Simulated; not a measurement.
**Optical response of a layer of ZrS2 (model structure)**

Wanted: the polarisability per area and the absorbance of a ZrS2 (model structure) sheet. The structure is a model built here, which may or may not match a known phase.

Main program and level: unnamed code; DFT, PBE, plane-wave PAW, default files, scalar-relativistic, independent-particle optical response without local fields.

### 1. The structure

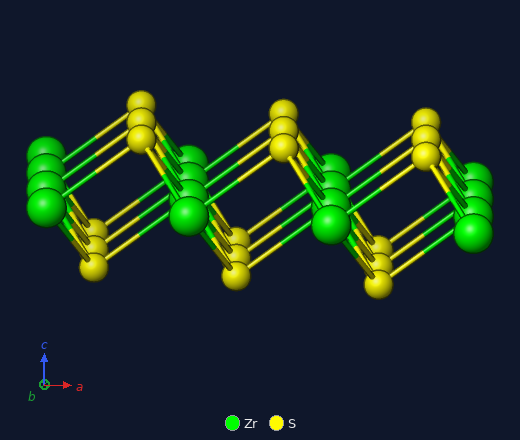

Start, viewed nearly edge on; zirconium green, sulfur yellow. 3×3×1 cells are drawn. Some periodic images of atoms are drawn too.

The cell holds 3 atoms: 1 Zr and 2 S. Cell: a = 3.536 Å, b = 3.536 Å, c = 29.703 Å, α = 90.0°, β = 90.0°, γ = 120.0°. All Ti replaced by Zr in a single layer of TiS2. Vacuum lies along c. The height across the vacuum is the one that the program set for its solve, not the one typed.

### 2. Relaxation

Spectra hang on bond lengths, so the cell is first brought to its minimum.

This step: DFT, PBE, plane-wave PAW, default files, scalar-relativistic, relaxation.

Input file input.yaml:

```yaml
crystal:
  lattice:
    - [3.53649189, 0.0, 0.0]
    - [-1.76824595, 3.06269182, 0.0]
    - [0.0, 0.0, 18.8475]
  atoms:
    - { symbol: Zr, position: [0.0, 0.0, 0.5] }
    - { symbol: S, position: [0.33333333, 0.66666667, 0.42170327] }
    - { symbol: S, position: [0.66666667, 0.33333333, 0.57829673] }
  periodic: [true, true, false]
kpoints:
  mp_grid: { grid: [9, 9, 1] }
scf:
  occupations: { method: fermi_dirac, width: 0.05 }
hamiltonian:
  xc: pbe
  pseudopotentials: { kind: paw }
output:
  forces: true
  stress: true
relax:
  f_tol: 0.02
  max_steps: 50
  cell: {}
```

Command:

```sh
dft run input.yaml --threads 4 --pin off --max-ram 8192MiB --backend cpu --events-out ev --progress --plain --runs-dir out
```

Numbers of over 12 decimals in the logs are rounded to 6 here.

Output:

```text
Warning: crystal.periodic: the lattice vector that does not repeat stood 0.000° off the slab's normal, 18.848 Å along it as the deck builds it. The run solves the slab on a vector along the normal, 29.703 Å long, with every atom where it was (on the deck's vector they left 15.90 Å outside them, and the widest stretch free of ions among them is 1.48 Å). A fractional position that the run reports is one of the run's ce [...]
crystal.periodic: the lattice vector that does not repeat stood 0.000° off the slab's normal, 18.848 Å along it as the deck builds it. The run solves the slab on a vector along the normal, 29.703 Å long, with every atom where it was (on the deck's vector they left 15.90 Å outside them, and the widest stretch free of ions among them is 1.48 Å). A fractional position that the run reports is one of the run's cell, which [...]
Engine: dft, x86_64-unknown-linux-gnu
Pseudopotentials: kind: paw
Pseudopotential: Zr, paw, valence charge 12, recommended cutoff 420 eV (normal), Zr.paw
Pseudopotential: S, paw, valence charge 6, recommended cutoff 420 eV (normal), S.paw
Functional definition: PBE
  parameter kappa = 0.804
  parameter beta = 0.066725
  exchange = pbe_x(kappa = kappa, mu = beta*pi^2/3)
  correlation = pbe_c(beta = beta)
Crystal: 3 atoms, lattice volume = 321.716 Å³
Basis set: ecut = 420 eV, 6249 PW (Γ), exchange–correlation on 48×48×400 points (8 copies of the dense FFT grid, shifted against one another)
Bands: 16, of which v1, the nominal top of the filled ones, is band 12 counted from 1 (11 counted from 0)
Symmetry: 12 space group operations
Space group: P-3m1 (ITA 164), of the structure as read, at distance tolerance 6.9e-5 Å
k-points: 12 of 81
Non-local potential: Zr, projectors of the file, l = 0: 3, l = 1: 2, l = 2: 2, l = 3: 2
Non-local potential: S, projectors of the file, l = 0: 2, l = 1: 2, l = 2: 2
PAW form: soft (Blöchl's): semilocal exchange-correlation on the pseudo side does not see the compensation charge
PAW one-centre angular grid: Zr, 590 points (default); XC on 64 Gauss nodes
PAW one-centre angular grid: S, 110 points (default); XC on 64 Gauss nodes
Initial density: superposition of atomic densities (neutral atoms: chi_scale 0, normalization atom), corrected by the library's trained network
Initial wavefunctions: pseudopotential atomic-orbital guess
Functional: x = pbe(κ = 0.804, μ = 0.219515), c = pbe(β = 0.066725)
SCF iter   1: F=—  HF=-5992.507071 eV  |F-HF|=—  |Δ(HF+E_count)|=         —  Δρ=6.61e-4  dr2=1.59e-3  ethr=1.77e-3  ⟨swp⟩=12.2  Hψ=1731  notcnv=0
preconditioner: auto → none  [insulator: Δε(μ)=0.829 eV  Ē_g=8.043 eV  σ=0.050 eV  W_gap=1.00  n_scr=16 (ndim 8)  ℏωp=8.3 eV  f_vac=0.771  D(μ)=0.00/eV (n_scr^D=0)  ε∞_Penn≈2.1]
SCF iter   2: F=—  HF=-5992.506115 eV  |F-HF|=—  |Δ(HF+E_count)|=   9.55e-4  Δρ=3.03e-4  dr2=3.98e-4  ethr=6.61e-6  ⟨swp⟩=4.1  Hψ=676  notcnv=0
SCF iter   3: F=—  HF=-5992.506478 eV  |F-HF|=—  |Δ(HF+E_count)|=   3.63e-4  Δρ=2.11e-4  dr2=3.57e-4  ethr=1.66e-6  ⟨swp⟩=2.6  Hψ=308  notcnv=0
SCF iter   4: F=—  HF=-5992.506597 eV  |F-HF|=—  |Δ(HF+E_count)|=   1.18e-4  Δρ=9.67e-5  dr2=3.66e-5  ethr=1.49e-6  ⟨swp⟩=2.4  Hψ=270  notcnv=0
SCF iter   5: F=—  HF=-5992.506667 eV  |F-HF|=—  |Δ(HF+E_count)|=   7.03e-5  Δρ=2.51e-5  dr2=1.53e-6  ethr=1.52e-7  ⟨swp⟩=3.4  Hψ=376  notcnv=0
SCF iter   6: F=-5992.506694 eV  HF=-5992.506694 eV  |F-HF|=6.49e-8  |Δ(HF+E_count)|=   2.70e-5  Δρ=4.01e-6  dr2=3.99e-8  ethr=4.17e-10  ⟨swp⟩=5.8  Hψ=1181  notcnv=0
SCF 1 converged in 6 iterations: F = -5992.506694 eV  dr2 = 3.99e-8
  greatest PAW one-centre occupation: 0.995 electrons in one spin orbital (limit 2), on the Zr atom at site 0 (counted from 0), in its partial waves of l = 0
relax step   1: F+E_penalty+E_count = -5992.50669416 eV  Δ(F+E_penalty+E_count) = +0.000e0 eV  max|allowed force component| = 5.146e-1 eV/Å  Δτ_max = 0.0000 Å  P = +5.557 N/m  Ω = 321.716 Å³  fix = [c, alpha, beta]  reactions: c +0.000 N/m  (6 SCF iters, dr2 threshold 1.00e-7 eV, accepted)
Crystal: 3 atoms, lattice volume = 349.306 Å³
Basis set: ecut = 420 eV, 6855 PW (Γ), exchange–correlation on 48×48×400 points (8 copies of the dense FFT grid, shifted against one another)
Initial density: handed on by an earlier stage of this run
Initial wavefunctions: those handed on with the density
iter 1 solved again at ethr=4.77e-4 eV; its pass at ethr=3.10e-3 eV (dr2=1.14e-1 eV) is discarded
SCF iter   1: F=—  HF=-5992.666349 eV  |F-HF|=—  |Δ(HF+E_count)|=         —  Δρ=2.78e-3  dr2=1.17e-1  ethr=4.77e-4  ⟨swp⟩=2.1  Hψ=1803  notcnv=0
preconditioner: auto → none  [insulator: Δε(μ)=1.226 eV  Ē_g=7.728 eV  σ=0.050 eV  W_gap=1.00  n_scr=16 (ndim 8)  ℏωp=7.9 eV  f_vac=0.773  D(μ)=0.00/eV (n_scr^D=0)  ε∞_Penn≈2.1]
SCF iter   2: F=—  HF=-5992.676371 eV  |F-HF|=—  |Δ(HF+E_count)|=   1.00e-2  Δρ=3.67e-3  dr2=1.89e-1  ethr=4.77e-4  ⟨swp⟩=4.0  Hψ=467  notcnv=0
SCF iter   3: F=—  HF=-5992.641550 eV  |F-HF|=—  |Δ(HF+E_count)|=   3.48e-2  Δρ=7.43e-4  dr2=3.65e-3  ethr=4.77e-4  ⟨swp⟩=2.6  Hψ=363  notcnv=0
SCF iter   4: F=—  HF=-5992.641329 eV  |F-HF|=—  |Δ(HF+E_count)|=   2.21e-4  Δρ=2.51e-4  dr2=1.37e-4  ethr=1.52e-5  ⟨swp⟩=2.8  Hψ=396  notcnv=0
SCF iter   5: F=—  HF=-5992.641446 eV  |F-HF|=—  |Δ(HF+E_count)|=   1.18e-4  Δρ=6.88e-5  dr2=8.45e-6  ethr=5.69e-7  ⟨swp⟩=3.0  Hψ=381  notcnv=0
SCF iter   6: F=-5992.641453 eV  HF=-5992.641453 eV  |F-HF|=1.24e-8  |Δ(HF+E_count)|=   6.11e-6  Δρ=8.54e-6  dr2=2.12e-7  ethr=1.25e-9  ⟨swp⟩=5.8  Hψ=1162  notcnv=0
SCF 2 converged in 6 iterations: F = -5992.641453 eV  dr2 = 2.12e-7
relax step   2: F+E_penalty+E_count = -5992.64145250 eV  Δ(F+E_penalty+E_count) = -1.348e-1 eV  max|allowed force component| = 1.668e-1 eV/Å  Δτ_max = 0.0121 Å  P = -0.384 N/m  Ω = 349.306 Å³  energy of the carried Pulay correction = -6.303e-4 eV  fix = [c, alpha, beta]  reactions: c -0.000 N/m  (6 SCF iters, dr2 threshold 3.00e-7 eV, accepted)
Crystal: 3 atoms, lattice volume = 351.159 Å³
Basis set: ecut = 420 eV, 6879 PW (Γ), exchange–correlation on 48×48×400 points (8 copies of the dense FFT grid, shifted against one another)
iter 1 solved again at ethr=1.81e-5 eV; its pass at ethr=3.10e-3 eV (dr2=4.36e-3 eV) is discarded
SCF iter   1: F=—  HF=-5992.643350 eV  |F-HF|=—  |Δ(HF+E_count)|=         —  Δρ=6.61e-4  dr2=4.86e-3  ethr=1.81e-5  ⟨swp⟩=3.3  Hψ=1693  notcnv=0
preconditioner: auto → none  [insulator: Δε(μ)=1.262 eV  Ē_g=7.675 eV  σ=0.050 eV  W_gap=1.00  n_scr=16 (ndim 8)  ℏωp=7.9 eV  f_vac=0.773  D(μ)=0.00/eV (n_scr^D=0)  ε∞_Penn≈2.1]
SCF iter   2: F=—  HF=-5992.643718 eV  |F-HF|=—  |Δ(HF+E_count)|=   3.68e-4  Δρ=7.20e-4  dr2=6.85e-3  ethr=1.81e-5  ⟨swp⟩=2.9  Hψ=394  notcnv=0
SCF iter   3: F=—  HF=-5992.642381 eV  |F-HF|=—  |Δ(HF+E_count)|=   1.34e-3  Δρ=1.87e-4  dr2=1.05e-4  ethr=1.81e-5  ⟨swp⟩=2.9  Hψ=327  notcnv=0
SCF iter   4: F=—  HF=-5992.642458 eV  |F-HF|=—  |Δ(HF+E_count)|=   7.74e-5  Δρ=4.23e-5  dr2=6.34e-6  ethr=4.37e-7  ⟨swp⟩=3.4  Hψ=412  notcnv=0
SCF iter   5: F=—  HF=-5992.642457 eV  |F-HF|=—  |Δ(HF+E_count)|=   7.69e-7  Δρ=1.08e-5  dr2=4.83e-7  ethr=2.64e-8  ⟨swp⟩=3.5  Hψ=418  notcnv=0
SCF iter   6: F=-5992.642457 eV  HF=-5992.642457 eV  |F-HF|=2.50e-8  |Δ(HF+E_count)|=   7.73e-8  Δρ=4.12e-6  dr2=5.37e-8  ethr=1.25e-9  ⟨swp⟩=6.9  Hψ=901  notcnv=0
SCF 3 converged in 6 iterations: F = -5992.642457 eV  dr2 = 5.37e-8
relax step   3: F+E_penalty+E_count = -5992.64245707 eV  Δ(F+E_penalty+E_count) = -1.005e-3 eV  max|allowed force component| = 1.086e-1 eV/Å  Δτ_max = 0.0300 Å  P = +0.028 N/m  Ω = 351.159 Å³  energy of the carried Pulay correction = -6.708e-4 eV  fix = [c, alpha, beta]  reactions: c +0.000 N/m  (6 SCF iters, dr2 threshold 3.00e-7 eV, accepted)
[...]
relax step   4: F+E_penalty+E_count = -5992.64401910 eV  Δ(F+E_penalty+E_count) = -1.562e-3 eV  max|allowed force component| = 1.008e-3 eV/Å  Δτ_max = 0.0143 Å  P = -0.020 N/m  Ω = 349.478 Å³  energy of the carried Pulay correction = -6.341e-4 eV  fix = [c, alpha, beta]  reactions: c -0.000 N/m  (5 SCF iters, dr2 threshold 3.00e-7 eV, accepted)
Basis set: ecut = 420 eV, 6855 PW (Γ), exchange–correlation on 50×50×400 points (8 copies of the dense FFT grid, shifted against one another)
Initial wavefunctions: pseudopotential atomic-orbital guess (no wavefunctions were taken with the density)
iter 1 solved again at ethr=4.42e-8 eV; its pass at ethr=3.10e-3 eV (dr2=1.06e-5 eV) is discarded
SCF iter   1: F=—  HF=-5992.644823 eV  |F-HF|=—  |Δ(HF+E_count)|=         —  Δρ=4.04e-5  dr2=6.76e-7  ethr=4.42e-8  ⟨swp⟩=6.6  Hψ=2695  notcnv=0
preconditioner: auto → none  [insulator: Δε(μ)=1.224 eV  Ē_g=7.685 eV  σ=0.050 eV  W_gap=1.00  n_scr=16 (ndim 8)  ℏωp=7.9 eV  f_vac=0.772  D(μ)=0.00/eV (n_scr^D=0)  ε∞_Penn≈2.1]
SCF iter   2: F=—  HF=-5992.644839 eV  |F-HF|=—  |Δ(HF+E_count)|=   1.60e-5  Δρ=2.02e-5  dr2=1.82e-7  ethr=2.82e-9  ⟨swp⟩=3.0  Hψ=400  notcnv=0
SCF iter   3: F=—  HF=-5992.644861 eV  |F-HF|=—  |Δ(HF+E_count)|=   2.20e-5  Δρ=7.50e-6  dr2=6.33e-7  ethr=7.58e-10  ⟨swp⟩=3.2  Hψ=420  notcnv=0  recentre
SCF iter   4: F=—  HF=-5992.644862 eV  |F-HF|=—  |Δ(HF+E_count)|=   9.70e-7  Δρ=1.44e-6  dr2=1.16e-9  ethr=7.58e-10  ⟨swp⟩=2.9  Hψ=343  notcnv=0
SCF iter   5: F=—  HF=-5992.644862 eV  |F-HF|=—  |Δ(HF+E_count)|=   3.68e-7  Δρ=4.48e-7  dr2=4.14e-10  ethr=4.83e-12  ⟨swp⟩=3.2  Hψ=453  notcnv=0
SCF iter   6: F=—  HF=-5992.644862 eV  |F-HF|=—  |Δ(HF+E_count)|=   1.39e-8  Δρ=7.08e-8  dr2=2.01e-11  ethr=1.72e-12  ⟨swp⟩=2.5  Hψ=375  notcnv=0
SCF iter   7: F=-5992.644862 eV  HF=-5992.644862 eV  |F-HF|=4.06e-10  |Δ(HF+E_count)|=  4.13e-10  Δρ=1.88e-8  dr2=2.50e-12  ethr=1.00e-12  ⟨swp⟩=9.6  Hψ=1183  notcnv=0
SCF 5 converged in 7 iterations: F = -5992.644862 eV  dr2 = 2.50e-12
relax step   5: F+E_penalty+E_count = -5992.64486199 eV  Δ(F+E_penalty+E_count) = -8.429e-4 eV  max|allowed force component| = 1.618e-3 eV/Å  Δτ_max = 0.0000 Å  P = -0.013 N/m  Ω = 349.478 Å³  fix = [c, alpha, beta]  reactions: c -0.000 N/m  stress off target by 1.27e-2 N/m on what of the cell is left free  SCF on the basis re-selected at this cell (its energy is not comparable with the rows above)  (7 SCF iters)
basis re-selected at this cell: Δ(F+E_penalty+E_count) = -8.429e-4 eV, ΔP = +0.007 N/m vs the last step (what re-selecting the basis moved, of the pressure what is left beyond the Pulay correction that the steps carried, after the strain that the cell walked since its last selection, with what the two solves' SCF thresholds leave and, on support functions, any second-order correction that the steps lacked; it is no measure of the basis error at this ecutwfc). The dense FFT grid was sized anew with the basis: this SCF ran on 25×25×200 points, the steps before it on 24×24×200, so part of this shift can come from that change (see relax.cell in the input reference). [rest of the remark cut]
SCF converged after 7 iterations
Free energy (F): -5992.644862 eV
Harris-Foulkes:  -5992.644862 eV  (|F-HF|=4.06e-10)
Internal energy: -5992.644861 eV  (E = F + TS)
E sigma→0 (E₀):  -5992.644862 eV
Entropy (-TS):   -0.000001 eV (-0.000 meV/atom)
Fermi energy:    -5.886145 eV
--- Per-component energies (eV) ---
  E_band       = -485.744197
  E_kinetic    = 545.603392
  E_local      = -27963.333190  (includes V_loc(G=0)·N_el)
  E_nonlocal   = 134.490627
  E_hartree    = 13626.481573
  E_xc         = -356.422822
  E_vxc        = -366.330110  (∫ρ·V_xc dr)
  E_paw        = -4153.772985  (= ΣΔE_a)
  E_vpaw       = -89.138224  (= ΣTr[D̂ρ^β])
  E_aug_tail   = 0.000027  (compensation charges beyond the density's cutoff)
  E_ewald      = 12174.308517
  E_smearing   = -0.000001  (= −TS)
  E_closure    = 0.000000  (closes the sum)
  Σ components = -5992.644862   (vs F -5992.644862, Δ=0.00e0)
--- Forces (eV/Å), atoms counted from 1 ---
  atom   1  Zr     0.00000000     0.00000000     0.00000000
  atom   2  S      0.00000000     0.00000000     0.00161814
  atom   3  S     -0.00000000    -0.00000000    -0.00161814
  max |Σ_I F_I| component: 1.85e-17 eV/Å
--- 2D stress c σ (N/m, compression-positive) ---
       -0.012699      -0.000000       0.000000
       -0.000000      -0.012699       0.000000
        0.000000       0.000000      -0.000000
  P = ½ c Tr σ = -0.0127 N/m
--- Relaxed structure (4 steps of the walk, 4 accepted, 1 SCFs on fresh bases) ---
  F+E_penalty+E_count = -5992.64486199 eV   max|allowed force component| = 1.618e-3 eV/Å   (the final SCF, on the basis selected at the relaxed cell)
  cell:  # Å, volume = 349.4781 Å³
    - [3.685921, 3.0087269340080127e-9, 0]
    - [-1.842961, 3.192101, 0]
    - [0, 0, 29.702790]
  atoms:
    - { symbol: Zr, position: [0, 0, 0.317268] }
    - { symbol: S, position: [0.333333, 0.666667, 0.268523] }
    - { symbol: S, position: [0.666667, 0.333333, 0.366013] }
```

Wall time 3.7 s (4 threads of Intel Xeon 6975P-C (Granite Rapids), shared host); peak memory 0.64 GiB; 12 s of CPU time.

With the open boundary the program solves in a cell lengthened to 29.7 Å along the normal; volumes below are of that cell.

The steps of the relaxation:

| step | energy less that of the first step (eV) | largest force component (eV/Å) | volume (Å³) |
| --- | --- | --- | --- |
| 1 | 0.0000 | 0.5146 | 321.72 |
| 2 | -0.1348 | 0.1668 | 349.31 |
| 3 | -0.1358 | 0.1086 | 351.16 |
| 4 | -0.1373 | 0.0010 | 349.48 |
| 5* | -0.1382 | 0.0016 | 349.48 |

Relaxation steps marked * repeat the geometry before them on a plane-wave basis chosen anew for their cell, so energy and pressure can jump there.

The run keeps the 12 symmetry operations that it works with, so distortions that break them were not tested.

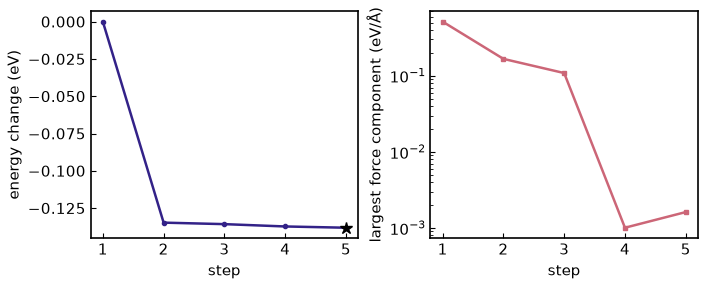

Energy and largest force along the relaxation. Stars mark steps on a basis chosen anew.

| cell as run | before | after | change |
| --- | --- | --- | --- |
| a (Å) | 3.536 | 3.686 | +4.2 % |
| b (Å) | 3.536 | 3.686 | +4.2 % |

The atoms that moved most (Å, along periodic axes as changes of fractional coordinates times the final cell, across vacuum about the mean position):

| atom | dx | dy | dz | length |
| --- | --- | --- | --- | --- |
| S3 | 0.000 | 0.000 | -0.028 | 0.028 |
| S2 | 0.000 | 0.000 | 0.028 | 0.028 |

Final coordinates:

```
Zr S
1.0
     3.68592    0.00000    0.00000
    -1.84296    3.19210    0.00000
     0.00000    0.00000   29.70279
Zr S
1 2
Direct
  0.00000 0.00000 0.31727
  0.33333 0.66667 0.26852
  0.66667 0.33333 0.36601
```

The relaxation ends with a largest force component of 0.0016 eV/Å.

### 3. Ground state and bands

The self-consistent density comes first; it also tells whether there is a gap, which decides the occupations and the need for a Drude term.

This step: DFT, PBE, plane-wave PAW, default files, scalar-relativistic, ground state.

The cell differs from the one that the last finished run ended in (c 29.703 → 17.900 Å).

Input file input.yaml:

```yaml
crystal:
  lattice:
    - [3.6859212723, 3.0e-09, 0.0]
    - [-1.8429606388, 3.1921014567, 0.0]
    - [0.0, 0.0, 17.9]
  atoms:
    - { symbol: Zr, position: [0.0, 0.0, 0.5] }
    - { symbol: S, position: [0.3333333333, 0.6666666667, 0.4191141552] }
    - { symbol: S, position: [0.6666666667, 0.3333333333, 0.5808858448] }
kpoints:
  mp_grid: { grid: [8, 8, 1] }
  band_path:
    path:
      - [0.0, 0.0, 0.0]
      - [0.5, 0.0, 0.0]
      - [0.33333333, 0.33333333, 0.0]
      - [0.0, 0.0, 0.0]
    npoints: 20
scf:
  occupations: { method: fermi_dirac, width: 0.05 }
  n_extra_bands: 7
hamiltonian:
  xc: pbe
  pseudopotentials: { kind: paw }
output:
  forces: true
  stress: true
  populations: true
  write_bands: true
  write_density: true
  write_potential: true
  elf: true
  volumetric_format: npy
```

Output:

```text
[...]
Crystal: 3 atoms, lattice volume = 210.608 Å³
Basis set: ecut = 420 eV, 4115 PW (Γ), exchange–correlation on 50×50×240 points (8 copies of the dense FFT grid, shifted against one another)
Bands: 19, of which v1, the nominal top of the filled ones, is band 12 counted from 1 (11 counted from 0)
Symmetry: 12 space group operations
[...]
k-points: 10 of 64
[...]
SCF iter   1: F=—  HF=-5992.641797 eV  |F-HF|=—  |Δ(HF+E_count)|=         —  Δρ=8.96e-4  dr2=2.59e-3  ethr=1.77e-3  ⟨swp⟩=7.6  Hψ=1206  notcnv=0  defer=2
[...]
SCF iter   7: F=-5992.644033 eV  HF=-5992.644033 eV  |F-HF|=1.29e-8  |Δ(HF+E_count)|=   2.16e-6  Δρ=1.38e-6  dr2=3.18e-9  ethr=4.17e-10  ⟨swp⟩=18.8  Hψ=1619  notcnv=0
SCF 1 converged in 7 iterations: F = -5992.644033 eV  dr2 = 3.18e-9
[...]
NSCF: frozen V_eff on 61 k-points
SCF converged after 7 iterations
Free energy (F): -5992.644033 eV
[...]
Internal energy: -5992.644032 eV  (E = F + TS)
E sigma→0 (E₀):  -5992.644032 eV
Entropy (-TS):   -0.000001 eV (-0.000 meV/atom)
Fermi energy:    -1.553893 eV
[...]
--- Forces (eV/Å), atoms counted from 1 ---
  atom   1  Zr     0.00000000     0.00000000     0.00000000
  atom   2  S     -0.00000000     0.00000000     0.00264115
  atom   3  S      0.00000000     0.00000000    -0.00264115
  max |Σ_I F_I| component: 2.78e-17 eV/Å
--- Stress (GPa, compression-positive) ---
       -0.002623       0.000000       0.000000
       -0.000000      -0.002623       0.000000
        0.000000       0.000000      -0.005809
  P = ⅓ Tr σ = -0.0037 GPa (-0.037 kbar)
--- Band table (eV; the first three rows and the last of 10) ---
  k-point 0: bands = [... 8 lower, -4.7384, -2.9212, -2.1387, -2.1387, -0.4480, -0.4480, 0.4983, 3.0914, ... 3 higher]
  k-point 1: bands = [... 8 lower, -4.6476, -3.0312, -2.6218, -2.5153, -0.3760, 0.0239, 0.7071, 2.5001, ... 3 higher]
  k-point 2: bands = [... 8 lower, -4.4865, -4.3292, -2.9734, -2.5482, -0.5973, 0.6982, 1.1021, 2.4289, ... 3 higher]
  k-point 9: bands = [... 8 lower, -4.7277, -4.0123, -3.9545, -3.4823, 0.1086, 1.0178, 1.1328, 2.8858, ... 3 higher]
--- Löwdin populations: 3 sites ---
  site symbol       q [e]
     0     Zr     11.1736
     1      S      6.3450
     2      S      6.3450
  spilling = 0.005686 (of n_electrons = 24.000000)
```

Elapsed: 1.5 s, on 4 threads; peak memory 0.51 GiB.

In the SCF lines HF is the Harris–Foulkes energy and dr2 the Hartree energy of the density residual, in eV; the loop may stop once dr2 is under the threshold and the program's other checks hold. Hψ counts applications of the Hamiltonian.

This step gave:

| Property | Result |
| --- | --- |
| free energy | -5992.6440 eV |
| Fermi energy | -1.554 eV |
| gap by band count | 1.202 eV |
| electrons | 24 |
| symmetry operations | 12 |
| gap on the path | 1.202 eV |
| least direct gap on the path | 1.691 eV |

There is a gap, 1.20 eV on the path, so no carriers' term is needed.

Electronic bands along the path, in eV, zero at the Fermi level; v1 is the highest filled band, c1 the lowest empty one:

| point | v4 | v3 | v2 | v1 | c1 | c2 | c3 | c4 |
| --- | --- | --- | --- | --- | --- | --- | --- | --- |
| Γ | -3.18 | -1.37 | -0.58 | -0.58 | 1.11 | 1.11 | 2.05 | 4.64 |
| M | -2.95 | -2.75 | -1.69 | -1.51 | 0.62 | 2.78 | 3.06 | 4.99 |
| K | -3.62 | -2.34 | -2.34 | -2.09 | 1.80 | 2.58 | 2.58 | 4.71 |
| Γ | -3.18 | -1.37 | -0.58 | -0.58 | 1.11 | 1.11 | 2.05 | 4.64 |

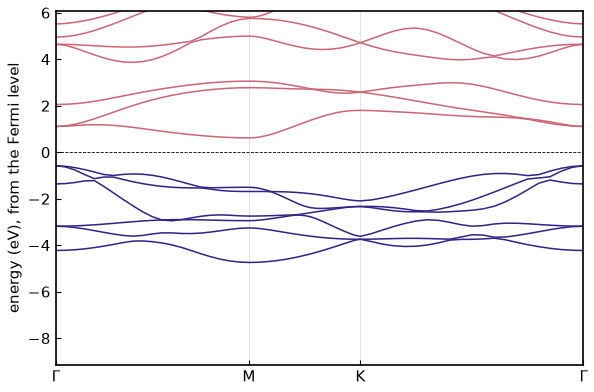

Electronic bands along the path; lines of filled and empty bands in two colours.

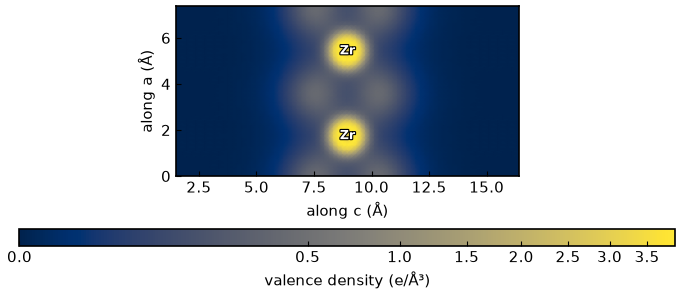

Valence density in the ca plane at fractional y = 0.000, with atoms of Zr within 0.2 Å of it. It is the smooth field of the valence electrons, not physical close to the nuclei. The map starts off the cell's origin, so that atoms lie inside it. The colour scale is stretched toward low values. The far vacuum is left out of the map.

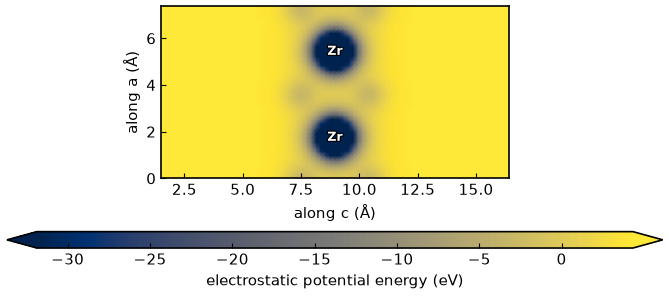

Electrostatic potential energy in the ca plane at fractional y = 0.000, with atoms of Zr within 0.2 Å of it. With pseudopotentials it is smooth inside the atoms' cores, unlike the true potential. The map starts off the cell's origin, so that atoms lie inside it. The far vacuum is left out of the map.

(Part 1 of 2 ends here.)

[Logs are printed without paths, hosts, clocks, repeated set-up lines and the standing remarks that a program may print on its own settings, such as how far it seeks lower states.]

[Hosts, paths, dates, database ids (printed as entryN), source tags and the programs' standing remarks are cut or masked in the printed files.]
